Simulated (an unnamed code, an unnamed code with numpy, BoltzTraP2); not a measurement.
# Carriers in CaGaSiH, part 3 of 3

Wanted: the gap, valleys, effective masses and constant-relaxation-time transport of CaGaSiH.

unnamed code; DFT PBEsol, scalar-relativistic, plane waves, PAW.

So far, gap on the ground-state mesh (eV): step 2 (a first look on a coarse mesh) 0.151; step 3 (the cell as tabulated) 0.167; step 4 (band mesh and path) 0.167; step 5 (effective masses) 0.167.

### Step 6. Boltzmann transport at constant relaxation time (continued)

The density of states has structure finer than the step of the table below, so its rows give means over 0.2 eV, whole bins alone (the curve runs from -1.5 to 1.66 eV). Peaks (eV: height): -1.10: 2.90, 1.52: 3.02.

Density of states against energy, zero at the valence-band maximum; means over each step:

```
energy (eV)  density of states (states/eV/cell)
       -1.4                                2.30
       -1.2                                2.49
       -1.0                                1.34
       -0.8                               0.627
       -0.6                               0.359
       -0.4                               0.180
       -0.2                              0.0706
        0.0                             0.00930
        0.2                              0.0956
        0.4                               0.364
        0.6                               0.695
        0.8                               0.885
        1.0                                1.08
        1.2                                1.48
        1.4                                2.29
```

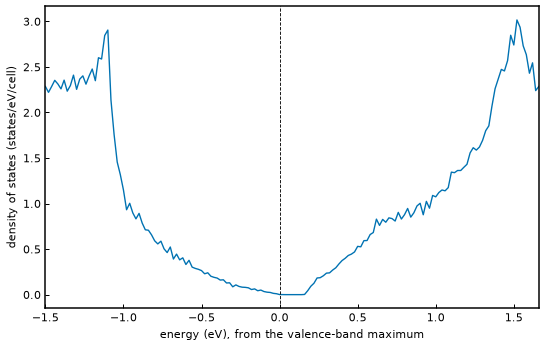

Density of states against energy.

The hot, lightly doped rows show conduction by both carriers. Its onset is set by the gap, which a semilocal level does not get right.

Settings: bands on 18×18×12 points, 2230 star functions (5 a point), sums on 96×96×70; no shift of the gap.

The thermal density-of-states mass of electrons, 1.0 mₑ, agrees with 0.95 mₑ from the curvature and the valley count.

### Step 7. The same bands in BoltzTraP2

A public code on the same bands checks the own sums.

This step: DFT PBEsol, scalar-relativistic, plane waves, PAW; rigid bands, constant relaxation time (BoltzTraP2 26.3.1).

On the command line:

```console
$ btp2 -vv -n 2 interpolate -m 5 -e -0.1 -E 0.1 boltztrap.boltztrap
$ btp2 -vv -n 2 integrate interpolation.bt2 250:800:250
```

Numbers of over 12 decimals in the logs are rounded to 6 here.

Log:

```text
[... loader messages cut ...]
INFO    │ successfully loaded a VASP calculation
INFO    │ Fermi energy: 0.295698
INFO    │ Number of independent second-order linear response tensors: 2
INFO    │ Nvalence (before BANDANA) = 28.0
INFO    │ BANDANA output
INFO    │ 11 0.108023 0.280635 True
INFO    │ 12 0.144263 0.280635 True
INFO    │ 13 0.209466 0.292637 True
INFO    │ 14 0.298783 0.377623 True
INFO    │ 15 0.334085 0.421453 True
INFO    │ 16 0.342816 0.427282 True
INFO    │ 17 0.374852 0.451255 True
INFO    │ 18 0.376549 0.458707 True
INFO    │ Nvalence (after BANDANA chops off low and high lying bands) = 6.0
INFO    │ there are 394 irreducible k points in the input
INFO    │ 1970 irreducible k points have been requested
INFO    │ 12 unique rotations
INFO    │ 23640 total k points in the sphere
INFO    │ 2113 irreducible k points have been generated
INFO    │ the interpolation took 0.404 s
INFO    │ about to save the results to <dir>
INFO    │ saving the results took 0.0771 s
INFO    │ successfully loaded a BT2 calculation
INFO    │ Fermi energy: 0.295698
INFO    │ sucessfully loaded interpolation.bt2
INFO    │ rebuilding the bands took 0.346 s
INFO    │ computing the DOS took 0.189 s
INFO    │ smoothing the DOS took 0.000631 s
INFO    │ Temperatures: [250. 500. 750.]
INFO    │ Fermi level from DFT: 0.295698
INFO    │ Refined Fermi level: 0.295641
INFO    │ Intrinsic chemical potential for each T: [0.29498058 0.29423686 0.29354934]
INFO    │ Chemical potentials: [0.1299317  0.13032719 0.13072268 0.13111817 0.13151366 0.13190915
INFO    │  ...
INFO    │ computing the FD moments took 0.21 s
INFO    │ trace output file: interpolation.trace
INFO    │ conductivity/seebeck output file: interpolation.condtens
INFO    │ Hall coefficient output file: interpolation.halltens
INFO    │ JSON output file: interpolation.btj
```

Elapsed: 4.5 s, on 2 threads of Arm Neoverse V2, shared host; peak memory 0.54 GiB.

Resolved: 1.6 or more steps of the interpolation mesh to the thermal or Fermi wavevector, and some 400 points in the thermal shell; interpolated between the rows of .condtens and .halltens to the stated doping; y agrees with x. Transport, by row:

```
T (K)  doping (cm^-3, + holes)  mu - E_VBM (eV)  S x (uV/K)  S z (uV/K)  sigma/tau x (1/(Ω m s))  sigma/tau z (1/(Ω m s))  kappa_e/tau x (W/(m K s))  kappa_e/tau z (W/(m K s))  R_H xyz, B along z (cm³/C)  resolved by the mesh
  250                 -1.00e21           0.4494       -32.8       -50.2                  1.06e20                  3.50e19                    6.21e14                    2.30e14                    -0.00336                    no
  250                 -3.00e20           0.3039       -70.2       -69.3                  3.68e19                  8.48e18                    2.09e14                    5.49e13                     -0.0117                    no
  250                 -1.00e20            0.232      -113.2      -107.8                  1.36e19                  3.26e18                    6.74e13                    1.73e13                     -0.0327                    no
  250                 -3.00e19           0.1871      -220.1      -181.5                  4.00e18                  1.13e18                    1.53e13                    5.65e12                      -0.115                    no
  250                 -1.00e19           0.1566      -324.3        -261                  1.20e18                  4.03e17                    4.50e12                    2.01e12                       -0.41                    no
  250                 -1.00e18            0.104      -505.7      -394.9                  1.15e17                  4.51e16                    1.10e12                    8.34e11                       -4.28                    no
  250                  1.00e18           0.0217       278.1       286.9                  8.37e16                  9.02e16                    1.31e12                    7.91e11                        5.92                    no
  250                  1.00e19          -0.0461       161.1       138.9                  7.53e17                  8.24e17                    4.27e12                    3.54e12                       0.638                    no
  250                  3.00e19          -0.0977          95        81.8                  2.14e18                  1.86e18                    1.35e13                    1.19e13                       0.205                    no
  250                  1.00e20          -0.1908        51.6        46.8                  6.48e18                  4.38e18                    4.60e13                    3.28e13                      0.0611                    no
  250                  3.00e20           -0.336        51.3          34                  1.97e19                  1.12e19                    1.19e14                    7.52e13                      0.0186                    no
  250                  1.00e21          -0.5562        22.3         3.1                  6.17e19                  3.45e19                    3.92e14                    1.67e14                      0.0096                    no
  500                 -1.00e21           0.4413       -60.7       -94.9                  1.03e20                  3.71e19                    1.14e15                    4.46e14                     -0.0034                    no
  500                 -3.00e20           0.2909      -118.7      -142.6                  3.58e19                  9.19e18                    3.64e14                    1.21e14                     -0.0115                    no
  500                 -1.00e20           0.2076      -193.4      -199.5                  1.26e19                  3.15e18                    1.21e14                    4.12e13                     -0.0344                    no
  500                 -3.00e19           0.1425      -285.9      -266.5                  3.88e18                  1.03e18                    4.36e13                    2.01e13                      -0.112                    no
  500                 -1.00e19           0.0953      -332.3      -234.1                  1.49e18                  4.53e17                    3.87e13                    2.42e13                      -0.265                    no
  500                 -1.00e18           0.0503      -217.9        10.8                  7.34e17                  3.44e17                    5.81e13                    2.81e13                      -0.232                    no
  500                  1.00e18           0.0359      -125.2        89.7                  6.72e17                  3.78e17                    6.16e13                    2.57e13                     -0.0579                    no
  500                  1.00e19           -0.014         140       184.3                  9.13e17                  7.42e17                    4.59e13                    1.68e13                       0.366                    no
  500                  3.00e19           -0.076       166.1       145.9                  2.18e18                  1.77e18                    3.59e13                    2.11e13                       0.193                    no
  500                  1.00e20          -0.1788       112.4        92.6                  6.87e18                  4.67e18                    8.38e13                    5.56e13                      0.0593                    no
  500                  3.00e20          -0.3245        78.6          67                  1.99e19                  1.15e19                    2.54e14                    1.43e14                      0.0222                   yes
  500                  1.00e21          -0.5496        50.2        41.5                  6.32e19                  3.12e19                    7.94e14                    3.70e14                      0.0103                   yes
  750                 -1.00e21           0.4279       -87.6      -129.8                  9.86e19                  3.83e19                    1.53e15                    6.65e14                    -0.00343                    no
  750                 -3.00e20           0.2679      -159.4      -197.5                  3.40e19                  9.98e18                    4.95e14                    2.01e14                     -0.0115                    no
  750                 -1.00e20           0.1695      -235.3      -252.2                  1.21e19                  3.41e18                    2.08e14                    1.01e14                     -0.0332                   yes
  750                 -3.00e19            0.091      -272.4      -211.3                  4.59e18                  1.46e18                    1.90e14                    1.13e14                     -0.0756                    no
  750                 -1.00e19           0.0501      -222.6       -88.1                  3.00e18                  1.17e18                    2.38e14                    1.26e14                     -0.0758                    no
  750                 -1.00e18           0.0274      -157.2        -4.5                  2.58e18                  1.17e18                    2.62e14                    1.23e14                      -0.045                    no
  750                  1.00e18           0.0221      -138.3        13.4                  2.52e18                  1.18e18                    2.66e14                    1.21e14                     -0.0338                    no
  750                  1.00e19          -0.0021       -46.1        82.9                  2.41e18                  1.32e18                    2.69e14                    1.08e14                      0.0177                    no
  750                  3.00e19          -0.0502        99.4       145.2                  2.91e18                  1.90e18                    2.24e14                    8.38e13                      0.0969                   yes
  750                  1.00e20          -0.1571       150.9       132.7                  6.98e18                  4.53e18                    1.77e14                    9.29e13                      0.0602                    no
  750                  3.00e20          -0.3072       113.7        96.9                  2.00e19                  1.13e19                    3.81e14                    2.08e14                      0.0248                   yes
  750                  1.00e21          -0.5375        74.1        66.1                  6.31e19                  3.05e19                    1.14e15                    5.71e14                      0.0104                   yes
```

### Step 8. Results

```
gap                                                      : 0.167 eV, indirect
valence-band maximum                                     : A
conduction-band minimum                                  : M
electron masses (mₑ)                                     : 0.129, 0.278, 2.65
electron valleys                                         : 3
hole masses (mₑ)                                         : 0.254, 0.32, 0.32
Seebeck coefficient at 300 K, n-type 1e19 cm⁻³ (x, y, z) : -317, -317, -289 µV/K
Seebeck coefficient at 300 K, p-type 1e19 cm⁻³ (x, y, z) : 173, 173, 155 µV/K
```

CaGaSiH has an indirect gap of 0.17 eV at this level, from A to M, with conductivity masses of 0.26 mₑ (from the curvature) for electrons and 0.29 mₑ for holes. The conduction valley is strongly anisotropic: its heaviest mass is 21 times its lightest. A second conduction valley lies only 0.182 eV higher and fills at high doping or temperature. At 1e20 cm⁻³ and 300 K the power factor over τ is larger for electrons, by a factor of 6.9; equal relaxation times are assumed, which favours heavy bands. At low doping and high temperature, carriers excited across this gap cut the Seebeck coefficient and raise the Lorenz number. Semilocal functionals usually give gaps that are too small, and light masses that are too light along with them. Spin–orbit coupling is left out, which can shift and split bands of the heavier elements. The cell is held at the given size, where this functional leaves a pressure of -2.3 GPa; gaps, masses and elastic constants belong to that cell.

[Launcher and loader lines and one remark on files are left out of these logs.]

[Logs are printed without paths, hosts, clocks, repeated set-up lines and the standing remarks that a program may print on its own settings, such as how far it seeks lower states.]

[Hosts, paths, dates, database ids (printed as entryN), source tags and the programs' standing remarks are cut or masked in the printed files.]
